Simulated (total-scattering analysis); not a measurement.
# Picking out the neighbours of Fe in amorphous Fe₄₈Si₅₂

The sample is amorphous Fe₄₈Si₅₂ at 300 K, 400 atoms in a periodic box. The method: classical molecular dynamics, MEAM Al-Si-Mg-Cu-Fe potential (Jelinek et al., Phys. Rev. B 85, 245102 (2012)). The density is 4.77 g/cm³. All curves are averages over 8.0 ps. How it was made: 400 atoms placed at random at 4.36 g/cm³, melted at 2440 K for 8 ps, cooled at 200 K/ps. So fast a quench leaves no time for crystals. F(Q) was worked out twice from the same atoms, with all Fe as ⁵⁶Fe and as ⁵⁴Fe.

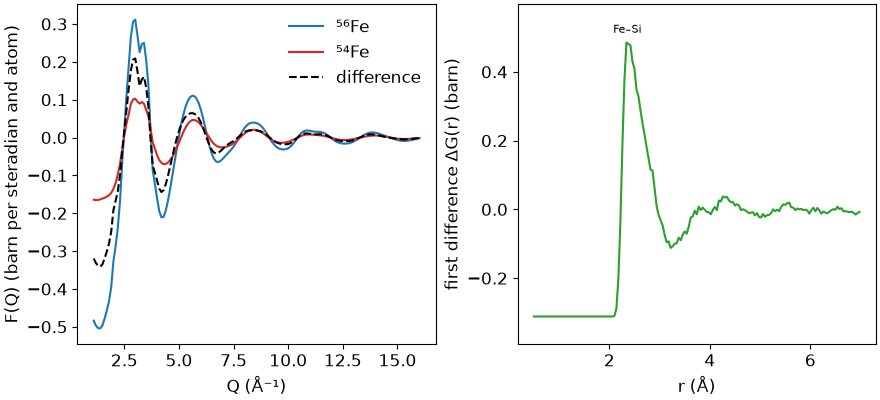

⁵⁶Fe scatters neutrons with a length of 10.10 fm, ⁵⁴Fe with 4.20 fm. All other atoms scatter as before, so in the difference of the two F(Q) every pair without Fe cancels. What is left weighs Fe–Fe with 61 % and Fe–Si with 39 %. The right panel shows the same difference by distance, taken straight from the pair functions: a peak at 2.36 Å for Fe–Si.

Values given without a source come from calculations.

Cost of the run (LAMMPS, dynamics of 29938 steps in all, Fe19Si21, 400 atoms): 2 min of wall time on 1 thread of Intel Xeon Platinum 8375C at 2.90GHz (Ice Lake), shared host.
